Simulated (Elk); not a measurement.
**Does MnGa4 carry moments in Elk?**

Aim: find out whether MnGa4 carries moments when they start parallel, and what they gain.

Method: PBE; all-electron APW+lo, Dirac cores, scalar-relativistic bands, in Elk 11.2.3 (patched build).

**What experiment says.**

“Antiferromagnetic ground state in the MnGa4 intermetallic compound” (2018, arxiv:1802.03256) reports for MnGa4, cubic PtHg4 type, by neutron powder diffraction (annealed stoichiometric polycrystalline sample, 1.5 K): moment (ordered moment per Mn) 0.8 ± 0.03 μB.

## Step 1: The structure

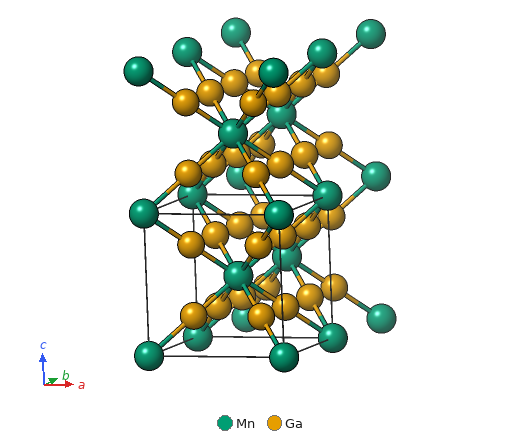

Start, viewed slightly off an axis; manganese teal, gallium orange. 1×2×2 cells are drawn. This picture shows the conventional cell, with its axes. Some periodic images of atoms are drawn too.

The cell comes from a database of computed structures and need not be the stable phase.

## Step 2: Order 1, typed as ferro +

The parallel start comes first: it fits the smallest cell, keeps the most symmetry and shows whether parallel moments form.

Moments are seeded by fields in the spheres (the last three columns under atoms), set against the wanted direction and reduced each loop.

The input, elk.in:

```
tasks
  0

xctype
  20

rgkmax
  7.0

nempty
  12

swidth
  0.005

reducebf
  0.5

epsengy
  1e-05

maxscl
  100

lmaxi
  3

spinpol
  .true.

sppath
  './'

avec
  -5.23806455170 5.23806455170 5.23806455170
  5.23806455170 -5.23806455170 5.23806455170
  5.23806455170 5.23806455170 -5.23806455170

atoms
  2
  'Mn.in'
  1
  0.0000000000 0.0000000000 0.0000000000   0.000000 0.000000 -0.105000
  'Ga.in'
  4
  0.0000000000 0.0000000000 0.5000000000   0.000000 0.000000 0.000000
  0.0000000000 0.5000000000 0.0000000000   0.000000 0.000000 0.000000
  0.5000000000 0.0000000000 0.0000000000   0.000000 0.000000 0.000000
  0.5000000000 0.5000000000 0.5000000000   0.000000 0.000000 0.000000

ngridk
  6 6 6
```

Run with:

```sh
$ OMP_NUM_THREADS=2 elk
```

Numbers of over 12 decimals in the logs are rounded to 6 here.

The program printed:

```text
Warning(gndstate): core states of species 2 leak from the muffin-tin :   0.1707809587E-02

--- INFO.OUT ---
┌─────────────────────────┐
│ Elk code version 11.2.3 │
└─────────────────────────┘

All units are atomic (Hartree, Bohr, etc.)

┌─────────────────────────────────────────────────┐
│ Ground-state run starting from atomic densities │
└─────────────────────────────────────────────────┘

Lattice vectors :
  -5.238064552       5.238064552       5.238064552
   5.238064552      -5.238064552       5.238064552
   5.238064552       5.238064552      -5.238064552

Reciprocal lattice vectors :
  0.4885160594E-17  0.5997621111      0.5997621111
  0.5997621111      0.4885160594E-17  0.5997621111
  0.5997621111      0.5997621111      0.4885160594E-17

Unit cell volume      :    574.8738183
Brillouin zone volume :   0.4314863637

Muffin-tin inner radius fraction :   0.1000000000E-01

Nuclei treated as point charges

Species : 1 (Mn)
 parameters loaded from : Mn.in
 name : manganese
 nuclear charge    :   -25.00000000
 electronic charge :    25.00000000
 atomic mass :    100145.9370
 muffin-tin radius :    2.243148484
 number of radial points in muffin-tin :    993
 inner part over the whole radius :   0.9996597276E-02
 number on inner part of muffin-tin    :    699
 approximate nuclear radius :   0.7074591925E-04
 number of mesh points to nuclear radius :    331
 atomic positions (lattice), magnetic fields (Cartesian) :
  1 :   0.00000000  0.00000000  0.00000000    0.00000000  0.00000000 -0.10500000

Species : 2 (Ga)
 parameters loaded from : Ga.in
 name : gallium
 nuclear charge    :   -31.00000000
 electronic charge :    31.00000000
 atomic mass :    127097.2539
 muffin-tin radius :    2.243148484
 number of radial points in muffin-tin :    993
 inner part over the whole radius :   0.9993306840E-02
 number on inner part of muffin-tin    :    701
 approximate nuclear radius :   0.7562051033E-04
 number of mesh points to nuclear radius :    340
 atomic positions (lattice), magnetic fields (Cartesian) :
  1 :   0.00000000  0.00000000  0.50000000    0.00000000  0.00000000  0.00000000
  2 :   0.00000000  0.50000000  0.00000000    0.00000000  0.00000000  0.00000000
  3 :   0.50000000  0.00000000  0.00000000    0.00000000  0.00000000  0.00000000
  4 :   0.50000000  0.50000000  0.50000000    0.00000000  0.00000000  0.00000000

Total number of atoms per unit cell :    5
Total muffin-tin volume :    236.3919488
 ratio of muffin-tin to unit cell volume :   0.4112066706

Spin treatment :
 spin-polarised
 global magnetic field (Cartesian) :    0.000000000       0.000000000       0.000000000
 collinear magnetisation in z-direction

Number of Bravais lattice symmetries :   48
Number of crystal symmetries         :   48
Crystal has inversion symmetry
Real symmetric eigensolver will be used

k-point grid :      6     6     6
k-point offset :    0.000000000       0.000000000       0.000000000
k-point set is reduced with full crystal symmetry group
Total number of k-points :       16

Muffin-tin radius times maximum |G+k| :    7.000000000
 using average radius
Maximum |G+k| for APW functions       :    3.120613749
Maximum (1/2)|G+k|²                   :    4.869115084
Maximum |G| for potential and density :    12.00000000
Constant for pseudocharge density :    7
 order of it for each species :   14  14
 order of it for pair densities of each species (exact exchange by exxq0 0: 14) :   10  10
Radial integration step length :    1

G-vector grid sizes :     35    35    35
Number of G-vectors :    16757

Maximum angular momentum used for
 APW functions            :    8
 outer part of muffin-tin :    6
 inner part of muffin-tin :    3

Total nuclear charge    :   -149.0000000
Total core charge       :    82.00000000
Total valence charge    :    67.00000000
Total excess charge     :    0.000000000
Total electronic charge :    149.0000000

Effective Wigner radius, rₛ :   0.9729694796

Number of empty states         :     60
Total number of valence states :    188
Total number of core states    :     82

Third-order local-orbitals added for an l without core states : T
Total number of local-orbitals :     99

Exchange-correlation functional :     20     0     0
 Perdew-Burke-Ernzerhof, Phys. Rev. Lett. 77, 3865 (1996)
 gradient requirement :    1
 generalised gradient approximation (GGA)

Smearing type :    3
 Fermi-Dirac
Smearing width :   0.5000000000E-02
Effective electronic temperature (K) :    1578.875124

Mixing type :    3
 Broyden mixing, J. Phys. A: Math. Gen. 17, L317 (1984)

Kohn-Sham potential initialised from atomic data

┌──────────────────────────────┐
│ Self-consistent loop started │
└──────────────────────────────┘

┌─────────────────┐
│ Loop number : 1 │
└─────────────────┘

Energies :
 Fermi                       :     0.129782
 sum of occupied eigenvalues :     -5144.0932409567
 electron kinetic            :      9108.6682775758
 core electron kinetic       :      8447.3694881964
 Coulomb                     :     -17687.398693771
 Coulomb potential           :     -13761.942954566
 nuclear-nuclear             :     -1268.2960072395
 electron-nuclear            :     -19111.139171005
 Hartree                     :      2692.0364844738
 Madelung                    :     -10806.427216488
 xc potential                :     -490.76278314329
 xc effective B-field        :    -0.25021676532367E-01
 external B-field            :      0.000000
 exchange                    :     -348.94041277021
 correlation                 :     -7.207193
 electron entropic           :    -0.35608702259773E-02
 total energy                :     -8934.8815832241
 (external B-field energy excluded from total)

Density of states at Fermi energy :    42.57463081
 (states/Hartree/unit cell)

Estimated indirect band gap :   0.4534691494E-02
 from k-point 2 to k-point 12
Estimated direct band gap   :   0.1834689981E-01
 at k-point 5

Charges :
 core                        :    82.00000000
 valence                     :    67.00000000
 interstitial                :    6.679435798
 muffin-tins (core leakage)
  species : 1 (Mn)
   atom 1                    :    25.85498469     ( -0.2207844698E-06)
  species : 2 (Ga)
   atom 1                    :    29.11639488     (  0.1790612753E-02)
   atom 2                    :    29.11639488     (  0.1790612753E-02)
   atom 3                    :    29.11639488     (  0.1790612753E-02)
   atom 4                    :    29.11639488     (  0.1790612753E-02)
 total in muffin-tins        :    142.3205642
 total calculated charge     :    148.9924164
 total charge                :    149.0000000
 error                       :   0.7583596516E-02

Moments :
 interstitial                :  -0.4469248949E-01
 muffin-tins
  species : 1 (Mn)
   atom 1                    :    1.071273476
  species : 2 (Ga)
   atom 1                    :  -0.2448267908E-01
   atom 2                    :  -0.2448267908E-01
   atom 3                    :  -0.2448267908E-01
   atom 4                    :  -0.2448267908E-01
 total in muffin-tins        :   0.9733427600
 total moment                :   0.9286502706

┌─────────────────┐
│ Loop number : 2 │
└─────────────────┘

Energies :
 Fermi                       :     0.133501
 sum of occupied eigenvalues :     -5143.8401683472
 electron kinetic            :      9108.9018594059
 core electron kinetic       :      8447.8993655294
 Coulomb                     :     -17686.800623908
 Coulomb potential           :     -13763.504554248
 nuclear-nuclear             :     -1268.2960072395
 electron-nuclear            :     -19108.331622696
 Hartree                     :      2689.8270060269
 Madelung                    :     -10805.048346784
 xc potential                :     -489.17932244541
 xc effective B-field        :    -0.27228474756710E-01
 external B-field            :      0.000000
 exchange                    :     -348.81756224982
 correlation                 :     -7.206294
 electron entropic           :    -0.35502711107801E-02
 total energy                :     -8933.9261707454
 (external B-field energy excluded from total)

Density of states at Fermi energy :    42.39989089
 (states/Hartree/unit cell)

Estimated indirect band gap :   0.6461565897E-02
 from k-point 2 to k-point 12
Estimated direct band gap   :   0.1597449181E-01
 at k-point 5

Charges :
 core                        :    82.00000000
 valence                     :    67.00000000
 interstitial                :    6.767946229
 muffin-tins (core leakage)
  species : 1 (Mn)
   atom 1                    :    25.68393769     ( -0.2207842105E-06)
  species : 2 (Ga)
   atom 1                    :    29.13702902     (  0.1788086845E-02)
   atom 2                    :    29.13702902     (  0.1788086845E-02)
   atom 3                    :    29.13702902     (  0.1788086845E-02)
   atom 4                    :    29.13702902     (  0.1788086845E-02)
 total in muffin-tins        :    142.2320538
 total calculated charge     :    148.9924309
 total charge                :    149.0000000
 error                       :   0.7569112736E-02

Moments :
 interstitial                :  -0.6070383634E-01
 muffin-tins
  species : 1 (Mn)
   atom 1                    :    1.124818763
  species : 2 (Ga)
   atom 1                    :  -0.2920658532E-01
   atom 2                    :  -0.2920658532E-01
   atom 3                    :  -0.2920658532E-01
   atom 4                    :  -0.2920658532E-01
 total in muffin-tins        :    1.007992422
 total moment                :   0.9472885854

RMS change in Kohn-Sham potential (target) :    3.107784934     (  0.1000000000E-05)
Absolute change in total energy (target)   :   0.9554124787     (  0.1000000000E-04)

[... loops 3 to 21 left out ...]

┌──────────────────┐
│ Loop number : 22 │
└──────────────────┘

Energies :
 Fermi                       :     0.251286
 sum of occupied eigenvalues :     -5133.5051962433
 electron kinetic            :      9103.9182990162
 core electron kinetic       :      8447.0993601252
 Coulomb                     :     -17683.905847532
 Coulomb potential           :     -13775.717159570
 nuclear-nuclear             :     -1268.2960072395
 electron-nuclear            :     -19089.685733854
 Hartree                     :      2674.0758935614
 Madelung                    :     -10796.047267747
 xc potential                :     -461.70209757059
 xc effective B-field        :    -0.42329552726292E-02
 external B-field            :      0.000000
 exchange                    :     -347.95583055013
 correlation                 :     -7.201677
 electron entropic           :    -0.53027652063503E-02
 total energy                :     -8935.1503586347
 (external B-field energy excluded from total)

Density of states at Fermi energy :    62.71759553
 (states/Hartree/unit cell)

Estimated indirect band gap :   0.1412704443E-02
 from k-point 15 to k-point 10
Estimated direct band gap   :   0.1368309765E-01
 at k-point 5

Charges :
 core                        :    82.00000000
 valence                     :    67.00000000
 interstitial                :    7.623018574
 muffin-tins (core leakage)
  species : 1 (Mn)
   atom 1                    :    23.81541324     ( -0.2207851981E-06)
  species : 2 (Ga)
   atom 1                    :    29.39039205     (  0.1707809739E-02)
   atom 2                    :    29.39039205     (  0.1707809739E-02)
   atom 3                    :    29.39039205     (  0.1707809739E-02)
   atom 4                    :    29.39039205     (  0.1707809739E-02)
 total in muffin-tins        :    141.3769814
 total calculated charge     :    148.9928309
 total charge                :    149.0000000
 error                       :   0.7169060493E-02

Moments :
 interstitial                :  -0.5977907436E-02
 muffin-tins
  species : 1 (Mn)
   atom 1                    :   0.4076404316
  species : 2 (Ga)
   atom 1                    :  -0.9171437418E-02
   atom 2                    :  -0.9171437418E-02
   atom 3                    :  -0.9171437418E-02
   atom 4                    :  -0.9171437418E-02
 total in muffin-tins        :   0.3709546819
 total moment                :   0.3649767745

RMS change in Kohn-Sham potential (target) :   0.9966646719E-06 (  0.1000000000E-05)
Absolute change in total energy (target)   :   0.7749751603E-05 (  0.1000000000E-04)

Convergence targets achieved

┌──────────────────┐
│ Loop number : 23 │
└──────────────────┘

Energies :
 Fermi                       :     0.251283
 sum of occupied eigenvalues :     -5133.5051952106
 electron kinetic            :      9103.9182811539
 core electron kinetic       :      8447.0993494778
 Coulomb                     :     -17683.905840367
 Coulomb potential           :     -13775.717176049
 nuclear-nuclear             :     -1268.2960072395
 electron-nuclear            :     -19089.685701199
 Hartree                     :      2674.0758680708
 Madelung                    :     -10796.047252343
 xc potential                :     -461.70204897708
 xc effective B-field        :    -0.42456395709216E-02
 external B-field            :      0.000000
 exchange                    :     -347.95583685127
 correlation                 :     -7.201676
 electron entropic           :    -0.53012819265072E-02
 total energy                :     -8935.1503735283
 (external B-field energy excluded from total)

Density of states at Fermi energy :    62.69765191
 (states/Hartree/unit cell)

Estimated indirect band gap :   0.1439141959E-02
 from k-point 15 to k-point 10
Estimated direct band gap   :   0.1367285113E-01
 at k-point 5

Charges :
 core                        :    82.00000000
 valence                     :    67.00000000
 interstitial                :    7.623020437
 muffin-tins (core leakage)
  species : 1 (Mn)
   atom 1                    :    23.81540963     ( -0.2207854433E-06)
  species : 2 (Ga)
   atom 1                    :    29.39039248     (  0.1707809587E-02)
   atom 2                    :    29.39039248     (  0.1707809587E-02)
   atom 3                    :    29.39039248     (  0.1707809587E-02)
   atom 4                    :    29.39039248     (  0.1707809587E-02)
 total in muffin-tins        :    141.3769796
 total calculated charge     :    148.9928309
 total charge                :    149.0000000
 error                       :   0.7169066860E-02

Moments :
 interstitial                :  -0.6030689077E-02
 muffin-tins
  species : 1 (Mn)
   atom 1                    :   0.4082701188
  species : 2 (Ga)
   atom 1                    :  -0.9193595596E-02
   atom 2                    :  -0.9193595596E-02
   atom 3                    :  -0.9193595596E-02
   atom 4                    :  -0.9193595596E-02
 total in muffin-tins        :   0.3714957364
 total moment                :   0.3654650473

┌──────────────────────────────┐
│ Self-consistent loop stopped │
└──────────────────────────────┘

Warning : core states of species 2 leak from the muffin-tin :   0.1707809587E-02

Wrote STATE.OUT
```

The job ended after 4.8 min (2 threads of Arm Neoverse V1, shared host; peak memory 0.28 GiB).

Spin moment in the muffin-tin sphere by atom:

```csv
atom,spin moment in the muffin-tin sphere (μB)
Mn1,0.408
Ga2,-0.009
Ga3,-0.009
Ga4,-0.009
Ga5,-0.009
```

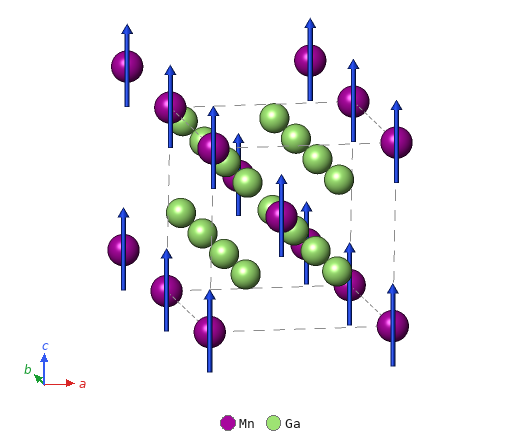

Spin moment in the muffin-tin sphere as arrows, the longest 0.408 μB. Up and down stand for the sign. Arrows give size and sign along the axis of quantisation, drawn up and down the page. 1×2×1 conventional cells are drawn. Some periodic images of atoms are drawn too.

This step gave:

```yaml
density_of_states_at_the_fermi_level: 2.304 states/eV/cell
moment_between_the_spheres: -0.006031 μB
magnetization: 0.3655 μB
final_state: ferromagnetic
```

After 23 cycles the largest moment stands at 0.408 μB.

(Part 1 of 2 ends here.)

[Logs and program files are shortened in this print: banners, set-up blocks, solver, clock and traceback lines can be left out without a mark of their own.]

[Logs are printed without paths, hosts, clocks, repeated set-up lines and the standing remarks that a program may print on its own settings, such as how far it seeks lower states.]

[Hosts, paths, dates, database ids (printed as entryN), source tags and the programs' standing remarks are cut or masked in the printed files.]

[Where a cell is said to come from a database of computed structures, the database is the Materials Project.]
